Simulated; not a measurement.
**B2H2 (triplet): wave-function methods side by side at distance B1–B2 = 3.449 Å, 6-31G**

How much of the correlation energy of B2H2 (triplet) does each wave-function method recover here?

Method: 6-31G, core rule «outside noble gas», up to 2 orbitals frozen; program: unnamed code, Gaussian basis.

To be run: UHF; CCSD(T) on ROHF; CCSD(T) on UHF; BCCD(T) on ROHF; CISD; CCSDT(Q) on ROHF; CCSDT(Q) on UHF; CISDTQ; CASSCF and MRCISD+Q, 4 electrons in 4 orbitals; CASSCF and NEVPT2, 4 electrons in 4 orbitals; CASSCF and MRCISD+Q, 8 electrons in 10 orbitals; CASSCF and NEVPT2, 8 electrons in 10 orbitals; Full CI.

11 further runs of the same task are left out: 10 that didn't finish, 1 set aside as unsound or not needed.

### 1 What is computed

The geometry derives from a PBE0/def2-TZVP stationary point (not a proven minimum). One bond is set to the value named and the two fragments are kept rigid.

4 atoms, charge 0, spin multiplicity 3.

Atoms are counted from 1 here; the program's logs count them from 0.

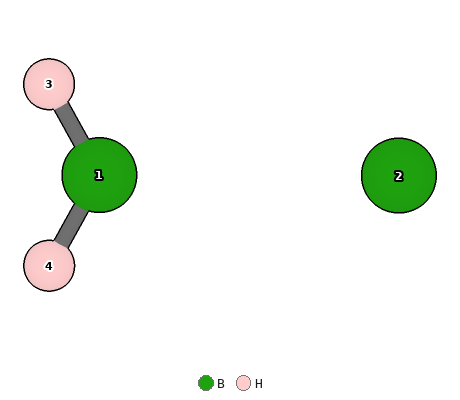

The structure; boron green, hydrogen pink; atoms are numbered from 1 in the order of the file.

In the tables R marks a restricted open-shell determinant and U an unrestricted one; 'valence' is the active space of 8 electrons in 10 orbitals; 'pair' is the active space of 4 electrons in 4 orbitals; energies count from the table's Hartree-Fock row.

### 2 UHF

Input file in.yaml:

```yaml
crystal:
  periodic: [false, false, false]
  atoms:
    - {symbol: B, position_ang: [0.000000, 0.000000, 1.528108]}
    - {symbol: B, position_ang: [0.000000, 0.000000, -1.920892]}
    - {symbol: H, position_ang: [0.000000, 1.047868, 2.106470]}
    - {symbol: H, position_ang: [0.000000, -1.047868, 2.106470]}
basis:
  gaussian: {orbitals: 6-31G}
magnetization: {spin_polarized: true, initial_magnetization: 2}
hamiltonian: {xc: hf}
output: {orbitals: {seedname: orbitals}}
```

Started as:

```console
> dft run in.yaml --threads 1 --pin off --events-out ev --progress --plain --max-ram 2393MiB
```

Log:

```text
Functional definition: HF
  name "HF"
  cite "Fock, Z. Phys. 61, 126 (1930) doi:10.1007/BF01340294"
  parent pbe
  exchange = exact_x
  correlation = 0
316 factors; integrals over basis functions are off by at most 2.7e-4 eV
mean field evaluation 1: about -1362.3255 eV, gradient 1.1e1 eV
mean field evaluation 2: about -1362.3252 eV, gradient 1.1e1 eV
mean field evaluation 4: about -1365.6680 eV, gradient 4.6e0 eV
mean field evaluation 8: about -1367.6408 eV, gradient 4.3e-1 eV
mean field evaluation 16: about -1367.6453 eV, gradient 3.7e-6 eV
mean field evaluation 32: about -1367.6351 eV, gradient 9.7e-2 eV
mean field evaluation 64: about -1358.6083 eV, gradient 1.3e1 eV
mean field evaluation 96: about -1367.6313 eV, gradient 4.1e-2 eV
mean field evaluation 128: about -1365.0502 eV, gradient 4.7e0 eV
mean field evaluation 160: about -1367.6453 eV, gradient 1.3e-3 eV
mean field -1367.64529830 eV, -50.2600376893 hartree, gradient 3.7e-6 eV, S^2 2.008725; 6 other end points of the search recorded, 0 dependent functions left out
reference -1367.64529830 eV, -50.2600376893 hartree; 7, 5 occupied and 15, 17 virtual orbitals, 316 factors
Total energy: -1367.64529830 eV, -50.2600376893 hartree
```

Wall time 0.24 s (1 thread of Arm Neoverse V1, shared host).

From the report: ⟨S²⟩ of the determinant 2.009 (pure triplet: 2.00).

### 3 CCSD(T) on ROHF

Edit in.yaml of step 2 so:

```diff
@@ -9,4 +9,3 @@
   gaussian: {orbitals: 6-31G}
-magnetization: {spin_polarized: true, initial_magnetization: 2}
-hamiltonian: {xc: hf}
-output: {orbitals: {seedname: orbitals}}
+magnetization: {spin_polarized: false, initial_magnetization: 2}
+correlation: {method: ccsd_t, electrons: outside_noble_gas}
```

The command is unchanged.

Log, cut to the lines that bear on the results:

```text
Functional definition: HF
  name "HF"
  cite "Fock, Z. Phys. 61, 126 (1930) doi:10.1007/BF01340294"
  parent pbe
[...]
316 factors; integrals over basis functions are off by at most 2.7e-4 eV
[...]
mean field -1367.62372533 eV, -50.2592448972 hartree, gradient 2.4e-9 eV, S^2 2.000000; 16 other end points of the search recorded, 0 dependent functions left out
[...]
determinant -1367.62372533 eV, -50.2592448972 hartree, with singles and doubles -1370.25785157 eV, -50.3560472511 hartree
determinant -1367.61024537 eV, -50.2587495179 hartree, with singles and doubles -1370.23975021 eV, -50.3553820383 hartree
determinant -1367.33181885 eV, -50.2485175318 hartree, with singles and doubles -1369.94922556 eV, -50.3447054545 hartree
determinant -1366.16326886 eV, -50.2055741117 hartree, with singles and doubles -1369.07965001 eV, -50.3127491425 hartree
[...]
determinant -1365.88283623 eV, -50.1952684027 hartree, with singles and doubles -1368.75352906 eV, -50.3007644184 hartree
determinant -1367.62372533 eV, -50.2592448972 hartree, with singles and doubles -1370.25891894 eV, -50.3560864761 hartree
determinant -1367.61024537 eV, -50.2587495179 hartree, with singles and doubles -1370.24102614 eV, -50.3554289278 hartree
determinant -1367.33181885 eV, -50.2485175318 hartree, with singles and doubles -1369.94983408 eV, -50.3447278169 hartree
2 core orbitals not correlated: weight in the atoms' cores, before any rotation towards them, 1.000 or more for the frozen orbitals, at most 0.000 for the correlated occupied ones
reference -1367.62372533 eV, -50.2592448972 hartree; 5, 3 occupied and 15, 17 virtual orbitals, 316 factors
second order -1.71098828 eV of doubles, -0.00999015 eV of singles
cycle   1  -2.63520239 eV  change   -8.8e-6 eV  update   5.3e-6
cycle   2  -2.63520826 eV  change   -5.9e-6 eV  update   4.2e-6
perturbative correction -0.02961072 eV, -0.0010881740 hartree
Total energy: -1370.28854431 eV, -50.3571751884 hartree
```

Wall time 1.3 s (1 thread of Arm Neoverse V1, shared host).

From the report: correlation -2.6648 eV; T1 0.013; largest double amplitude 0.15.

### 4 CCSD(T) on UHF

Edit in.yaml of step 3 so:

```diff
@@ -9,3 +9,3 @@
   gaussian: {orbitals: 6-31G}
-magnetization: {spin_polarized: false, initial_magnetization: 2}
+magnetization: {spin_polarized: true, initial_magnetization: 2}
 correlation: {method: ccsd_t, electrons: outside_noble_gas}
```

Launched as before.

Log, cut to the lines that bear on the results:

```text
Functional definition: HF
  name "HF"
  cite "Fock, Z. Phys. 61, 126 (1930) doi:10.1007/BF01340294"
  parent pbe
[...]
316 factors; integrals over basis functions are off by at most 2.7e-4 eV
[...]
mean field -1367.64529830 eV, -50.2600376893 hartree, gradient 3.2e-6 eV, S^2 2.008725; 22 other end points of the search recorded, 0 dependent functions left out
determinant -1367.64529830 eV, -50.2600376893 hartree, with singles and doubles -1370.25752282 eV, -50.3560351697 hartree
determinant -1367.63165914 eV, -50.2595364592 hartree, with singles and doubles -1370.23954014 eV, -50.3553743184 hartree
determinant -1367.35237623 eV, -50.2492730018 hartree, with singles and doubles -1369.94909094 eV, -50.3447005071 hartree
determinant -1366.27356030 eV, -50.2096272475 hartree, with singles and doubles -1369.08048776 eV, -50.3127799292 hartree
[...]
determinant -1364.59049701 eV, -50.1477758125 hartree, with singles and doubles -1368.51807096 eV, -50.2921114931 hartree
determinant -1367.64529830 eV, -50.2600376893 hartree, with singles and doubles -1370.25880491 eV, -50.3560822857 hartree
determinant -1367.63165914 eV, -50.2595364592 hartree, with singles and doubles -1370.24090086 eV, -50.3554243238 hartree
determinant -1367.35237623 eV, -50.2492730018 hartree, with singles and doubles -1369.94968105 eV, -50.3447221933 hartree
2 core orbitals not correlated: weight in the atoms' cores, before any rotation towards them, 1.000 or more for the frozen orbitals, at most 0.000 for the correlated occupied ones
reference -1367.64529830 eV, -50.2600376893 hartree; 5, 3 occupied and 15, 17 virtual orbitals, 316 factors
second order -1.70300456 eV of doubles, -0.00000000 eV of singles
cycle   1  -2.61350600 eV  change    6.1e-7 eV  update   4.1e-6
perturbative correction -0.02970738 eV, -0.0010917262 hartree
Total energy: -1370.28851168 eV, -50.3571739893 hartree
```

Wall time 1.5 s (1 thread of Arm Neoverse V1, shared host).

From the report: ⟨S²⟩ of the determinant 2.009 (pure triplet: 2.00); correlation -2.6432 eV; T1 0.012; largest double amplitude 0.15.

### 5 BCCD(T) on ROHF

Edit in.yaml of step 4 so:

```diff
@@ -9,3 +9,3 @@
   gaussian: {orbitals: 6-31G}
-magnetization: {spin_polarized: true, initial_magnetization: 2}
-correlation: {method: ccsd_t, electrons: outside_noble_gas}
+magnetization: {spin_polarized: false, initial_magnetization: 2}
+correlation: {method: bccd_t, electrons: outside_noble_gas}
```

Same command.

Log, cut to the lines that bear on the results:

```text
Functional definition: HF
  name "HF"
  cite "Fock, Z. Phys. 61, 126 (1930) doi:10.1007/BF01340294"
  parent pbe
[...]
316 factors; integrals over basis functions are off by at most 2.7e-4 eV
[...]
mean field -1367.62372533 eV, -50.2592448972 hartree, gradient 2.4e-9 eV, S^2 2.000000; 16 other end points of the search recorded, 0 dependent functions left out
[...]
determinant -1367.62372533 eV, -50.2592448972 hartree, with singles and doubles -1370.25785157 eV, -50.3560472511 hartree
determinant -1367.61024537 eV, -50.2587495179 hartree, with singles and doubles -1370.23975021 eV, -50.3553820383 hartree
determinant -1367.33181885 eV, -50.2485175318 hartree, with singles and doubles -1369.94922556 eV, -50.3447054545 hartree
determinant -1366.16326886 eV, -50.2055741117 hartree, with singles and doubles -1369.07965001 eV, -50.3127491425 hartree
[...]
determinant -1365.88283623 eV, -50.1952684027 hartree, with singles and doubles -1368.75352906 eV, -50.3007644184 hartree
determinant -1367.62372533 eV, -50.2592448972 hartree, with singles and doubles -1370.25891894 eV, -50.3560864761 hartree
determinant -1367.61024537 eV, -50.2587495179 hartree, with singles and doubles -1370.24102614 eV, -50.3554289278 hartree
determinant -1367.33181885 eV, -50.2485175318 hartree, with singles and doubles -1369.94983408 eV, -50.3447278169 hartree
2 core orbitals not correlated: weight in the atoms' cores, before any rotation towards them, 1.000 or more for the frozen orbitals, at most 0.000 for the correlated occupied ones
reference -1367.62372533 eV, -50.2592448972 hartree; 5, 3 occupied and 15, 17 virtual orbitals, 316 factors
second order -1.71098828 eV of doubles, -0.00999015 eV of singles
cycle   1  -2.63578353 eV  change   -5.9e-4 eV  update   2.3e-3
[...]
cycle   9  -2.63462545 eV  change   -1.0e-6 eV  update   9.4e-6
perturbative correction -0.03015353 eV, -0.0011081217 hartree
Total energy: -1370.28850431 eV, -50.3571737184 hartree
```

Wall time 1.5 s (1 thread of Arm Neoverse V1, shared host).

From the report: correlation -2.6648 eV; largest double amplitude 0.15.

### 6 CISD

Edit in.yaml of step 5 so:

```diff
@@ -10,2 +10,2 @@
 magnetization: {spin_polarized: false, initial_magnetization: 2}
-correlation: {method: bccd_t, electrons: outside_noble_gas}
+correlation: {active_space: {ras: {orbitals: [3, 2, 15], electrons: 8, max_holes: 2, max_particles: 2}, fixed_orbitals: true}}
```

The command is unchanged.

Log:

```text
Functional definition: HF
  name "HF"
  cite "Fock, Z. Phys. 61, 126 (1930) doi:10.1007/BF01340294"
  parent pbe
  exchange = exact_x
  correlation = 0
316 factors; integrals over basis functions are off by at most 2.7e-4 eV
mean field evaluation 1: about -1362.6186 eV, gradient 1.3e1 eV
mean field evaluation 2: about -1362.6174 eV, gradient 1.3e1 eV
mean field evaluation 4: about -1366.7112 eV, gradient 8.1e0 eV
mean field evaluation 8: about -1367.6100 eV, gradient 4.4e-1 eV
mean field evaluation 16: about -1367.6117 eV, gradient 1.4e-2 eV
mean field evaluation 32: about -1367.6237 eV, gradient 3.0e-7 eV
mean field evaluation 64: about -1367.6170 eV, gradient 4.5e-2 eV
mean field evaluation 96: about -1367.3318 eV, gradient 6.0e-6 eV
mean field evaluation 128: about -1366.1598 eV, gradient 4.4e-1 eV
mean field -1367.62372533 eV, -50.2592448972 hartree, gradient 2.4e-9 eV, S^2 2.000000; 14 other end points of the search recorded, 0 dependent functions left out
reference -1367.62372533 eV, -50.2592448972 hartree; 7, 5 occupied and 15, 17 virtual orbitals, 316 factors
state -1370.12543370 eV, -50.3511809840 hartree
Total energy: -1370.12543370 eV, -50.3511809840 hartree
```

Run time: 0.84 s. Hardware: 1 thread of Arm Neoverse V1, shared host.

From the report: 5,142 determinants.

### 7 CCSDT(Q) on ROHF

Edit in.yaml of step 6 so:

```diff
@@ -10,2 +10,2 @@
 magnetization: {spin_polarized: false, initial_magnetization: 2}
-correlation: {active_space: {ras: {orbitals: [3, 2, 15], electrons: 8, max_holes: 2, max_particles: 2}, fixed_orbitals: true}}
+correlation: {method: ccsdt_q, electrons: outside_noble_gas}
```

Launched as before.

Log, cut to the lines that bear on the results:

```text
Functional definition: HF
  name "HF"
  cite "Fock, Z. Phys. 61, 126 (1930) doi:10.1007/BF01340294"
  parent pbe
[...]
496 factors; integrals over basis functions are off by at most 1.0e-7 eV
[...]
mean field -1367.62375426 eV, -50.2592459603 hartree, gradient 2.7e-9 eV, S^2 2.000000; 17 other end points of the search recorded, 0 dependent functions left out
[...]
determinant -1367.62375426 eV, -50.2592459603 hartree, with singles and doubles -1370.25788808 eV, -50.3560485927 hartree
determinant -1367.61025934 eV, -50.2587500312 hartree, with singles and doubles -1370.23977039 eV, -50.3553827799 hartree
determinant -1367.33185069 eV, -50.2485187019 hartree, with singles and doubles -1369.94926335 eV, -50.3447068432 hartree
determinant -1366.16330177 eV, -50.2055753213 hartree, with singles and doubles -1369.07968612 eV, -50.3127504694 hartree
[...]
determinant -1365.88286803 eV, -50.1952695715 hartree, with singles and doubles -1368.75356219 eV, -50.3007656358 hartree
determinant -1367.62375426 eV, -50.2592459603 hartree, with singles and doubles -1370.25895567 eV, -50.3560878259 hartree
determinant -1367.61025934 eV, -50.2587500312 hartree, with singles and doubles -1370.24104589 eV, -50.3554296538 hartree
determinant -1367.33185069 eV, -50.2485187019 hartree, with singles and doubles -1369.94987148 eV, -50.3447291917 hartree
2 core orbitals not correlated: weight in the atoms' cores, before any rotation towards them, 1.000 or more for the frozen orbitals, at most 0.000 for the correlated occupied ones
reference -1367.62375426 eV, -50.2592459603 hartree; 5, 3 occupied and 15, 17 virtual orbitals, 496 factors
second order -1.71101535 eV of doubles, -0.00998988 eV of singles
cycle   1  -2.26336367 eV  change   -5.4e-1 eV  update   7.4e-2
[...]
cycle  32  -2.68068605 eV  change   -2.0e-7 eV  update   5.8e-7
perturbative correction -0.00060105 eV, -0.0000220880 hartree
Total energy: -1370.30504136 eV, -50.3577814437 hartree
```

It took 4.8 s on 1 thread of Arm Neoverse V1, shared host.

From the report: correlation -2.6813 eV; T1 0.016; largest double amplitude 0.15.

### 8 CCSDT(Q) on UHF

Edit in.yaml of step 7 so:

```diff
@@ -9,3 +9,3 @@
   gaussian: {orbitals: 6-31G}
-magnetization: {spin_polarized: false, initial_magnetization: 2}
+magnetization: {spin_polarized: true, initial_magnetization: 2}
 correlation: {method: ccsdt_q, electrons: outside_noble_gas}
```

Launched as before.

Log, cut to the lines that bear on the results:

```text
Functional definition: HF
  name "HF"
  cite "Fock, Z. Phys. 61, 126 (1930) doi:10.1007/BF01340294"
  parent pbe
[...]
496 factors; integrals over basis functions are off by at most 1.0e-7 eV
[...]
mean field -1367.64532605 eV, -50.2600387091 hartree, gradient 3.2e-6 eV, S^2 2.008724; 23 other end points of the search recorded, 0 dependent functions left out
determinant -1367.64532605 eV, -50.2600387091 hartree, with singles and doubles -1370.25755865 eV, -50.3560364866 hartree
determinant -1367.63167207 eV, -50.2595369347 hartree, with singles and doubles -1370.23955953 eV, -50.3553750309 hartree
determinant -1367.35240759 eV, -50.2492741540 hartree, with singles and doubles -1369.94912898 eV, -50.3447019050 hartree
determinant -1366.27359145 eV, -50.2096283922 hartree, with singles and doubles -1369.08052342 eV, -50.3127812395 hartree
[...]
determinant -1364.59048077 eV, -50.1477752157 hartree, with singles and doubles -1368.51807983 eV, -50.2921118189 hartree
determinant -1367.64532605 eV, -50.2600387091 hartree, with singles and doubles -1370.25884159 eV, -50.3560836336 hartree
determinant -1367.63167207 eV, -50.2595369347 hartree, with singles and doubles -1370.24092073 eV, -50.3554250540 hartree
determinant -1367.35240759 eV, -50.2492741540 hartree, with singles and doubles -1369.94971865 eV, -50.3447235750 hartree
2 core orbitals not correlated: weight in the atoms' cores, before any rotation towards them, 1.000 or more for the frozen orbitals, at most 0.000 for the correlated occupied ones
reference -1367.64532605 eV, -50.2600387091 hartree; 5, 3 occupied and 15, 17 virtual orbitals, 496 factors
second order -1.70303242 eV of doubles, -0.00000000 eV of singles
cycle   1  -2.23940688 eV  change   -5.4e-1 eV  update   7.3e-2
[...]
cycle  32  -2.65928346 eV  change   -3.8e-8 eV  update   7.5e-7
perturbative correction -0.00061530 eV, -0.0000226120 hartree
Total energy: -1370.30522481 eV, -50.3577881857 hartree
```

It took 4.7 s on 1 thread of Arm Neoverse V1, shared host.

From the report: ⟨S²⟩ of the determinant 2.009 (pure triplet: 2.00); correlation -2.6599 eV; T1 0.015; largest double amplitude 0.15.

### 9 CISDTQ

Edit in.yaml of step 8 so:

```diff
@@ -9,3 +9,3 @@
   gaussian: {orbitals: 6-31G}
-magnetization: {spin_polarized: true, initial_magnetization: 2}
-correlation: {method: ccsdt_q, electrons: outside_noble_gas}
+magnetization: {spin_polarized: false, initial_magnetization: 2}
+correlation: {active_space: {ras: {orbitals: [3, 2, 15], electrons: 8, max_holes: 4, max_particles: 4}, fixed_orbitals: true}}
```

The command is unchanged.

Log:

```text
Functional definition: HF
  name "HF"
  cite "Fock, Z. Phys. 61, 126 (1930) doi:10.1007/BF01340294"
  parent pbe
  exchange = exact_x
  correlation = 0
316 factors; integrals over basis functions are off by at most 2.7e-4 eV
mean field evaluation 1: about -1362.6186 eV, gradient 1.3e1 eV
mean field evaluation 2: about -1362.6174 eV, gradient 1.3e1 eV
mean field evaluation 4: about -1366.7112 eV, gradient 8.1e0 eV
mean field evaluation 8: about -1367.6100 eV, gradient 4.4e-1 eV
mean field evaluation 16: about -1367.6117 eV, gradient 1.4e-2 eV
mean field evaluation 32: about -1367.6237 eV, gradient 3.0e-7 eV
mean field evaluation 64: about -1367.6170 eV, gradient 4.5e-2 eV
mean field evaluation 96: about -1367.3318 eV, gradient 6.0e-6 eV
mean field evaluation 128: about -1366.1598 eV, gradient 4.4e-1 eV
mean field -1367.62372533 eV, -50.2592448972 hartree, gradient 2.4e-9 eV, S^2 2.000000; 14 other end points of the search recorded, 0 dependent functions left out
reference -1367.62372533 eV, -50.2592448972 hartree; 7, 5 occupied and 15, 17 virtual orbitals, 316 factors
state -1370.30006947 eV, -50.3575987301 hartree
Total energy: -1370.30006947 eV, -50.3575987301 hartree
```

Wall time 6.5 s (1 thread of Arm Neoverse V1, shared host).

From the report: 486,402 determinants.

### 10 CASSCF and MRCISD+Q, 4 electrons in 4 orbitals

Edit in.yaml of step 9 so:

```diff
@@ -10,2 +10,2 @@
 magnetization: {spin_polarized: false, initial_magnetization: 2}
-correlation: {active_space: {ras: {orbitals: [3, 2, 15], electrons: 8, max_holes: 4, max_particles: 4}, fixed_orbitals: true}}
+correlation: {method: fic_mrcisd_q, electrons: outside_noble_gas, active_space: {window: {electrons: 4, orbitals: 4}}}
```

The command is unchanged.

Log, cut to the lines that bear on the results:

```text
Functional definition: HF
  name "HF"
  cite "Fock, Z. Phys. 61, 126 (1930) doi:10.1007/BF01340294"
  parent pbe
[...]
316 factors; integrals over basis functions are off by at most 2.7e-4 eV
[...]
mean field -1367.62372533 eV, -50.2592448972 hartree, gradient 2.6e-6 eV, S^2 2.000000; 15 other end points of the search recorded, 0 dependent functions left out
reference -1367.62372533 eV, -50.2592448972 hartree; 7, 5 occupied and 15, 17 virtual orbitals, 316 factors
state -1368.12732758 eV, -50.2777519387 hartree
contracted CI cycle   1: correlation 0.00000000 eV, 0.0000000000 hartree, residual 9.43e0 eV
contracted CI cycle   2: correlation -1.91474349 eV, -0.0703655254 hartree, residual 1.87e0 eV
contracted CI cycle   3: correlation -2.03260781 eV, -0.0746969593 hartree, residual 6.87e-1 eV
contracted CI cycle   4: correlation -2.04607285 eV, -0.0751917902 hartree, residual 2.42e-1 eV
contracted CI cycle   5: correlation -2.04762832 eV, -0.0752489530 hartree, residual 8.27e-2 eV
contracted CI cycle   6: correlation -2.04789977 eV, -0.0752589285 hartree, residual 5.92e-2 eV
contracted CI cycle   7: correlation -2.04809709 eV, -0.0752661797 hartree, residual 5.39e-2 eV
contracted CI cycle   8: correlation -2.04819356 eV, -0.0752697251 hartree, residual 2.54e-2 eV
contracted CI cycle   9: correlation -2.04821219 eV, -0.0752704096 hartree, residual 8.43e-3 eV
contracted CI cycle  10: correlation -2.04821413 eV, -0.0752704808 hartree, residual 3.43e-3 eV
contracted CI cycle  11: correlation -2.04821445 eV, -0.0752704926 hartree, residual 1.26e-3 eV
state -1368.12732758 eV, -50.2777519387 hartree; corrected -1370.30419155 eV, -50.3577502141 hartree
Total energy: -1370.30419155 eV, -50.3577502141 hartree
```

Run time: 1.2 s. Hardware: 1 thread of Arm Neoverse V1, shared host.

From the report: 8 determinants; active occupations 1.93, 1.00, 1.00, 0.07.

### 11 CASSCF and NEVPT2, 4 electrons in 4 orbitals

Edit in.yaml of step 10 so:

```diff
@@ -10,2 +10,2 @@
 magnetization: {spin_polarized: false, initial_magnetization: 2}
-correlation: {method: fic_mrcisd_q, electrons: outside_noble_gas, active_space: {window: {electrons: 4, orbitals: 4}}}
+correlation: {method: sc_nevpt2, electrons: outside_noble_gas, active_space: {window: {electrons: 4, orbitals: 4}}}
```

Same command.

Log, cut to the lines that bear on the results:

```text
Functional definition: HF
  name "HF"
  cite "Fock, Z. Phys. 61, 126 (1930) doi:10.1007/BF01340294"
  parent pbe
[...]
316 factors; integrals over basis functions are off by at most 2.7e-4 eV
[...]
mean field -1367.62372533 eV, -50.2592448972 hartree, gradient 2.6e-6 eV, S^2 2.000000; 15 other end points of the search recorded, 0 dependent functions left out
reference -1367.62372533 eV, -50.2592448972 hartree; 7, 5 occupied and 15, 17 virtual orbitals, 316 factors
state -1368.12732758 eV, -50.2777519387 hartree
state -1368.12732758 eV, -50.2777519387 hartree; corrected -1369.49844090 eV, -50.3281394238 hartree
Total energy: -1369.49844090 eV, -50.3281394238 hartree
```

Wall time 0.84 s (1 thread of Arm Neoverse V1, shared host).

From the report: 8 determinants; active occupations 1.93, 1.00, 1.00, 0.07.

[end of part 1 of 2]
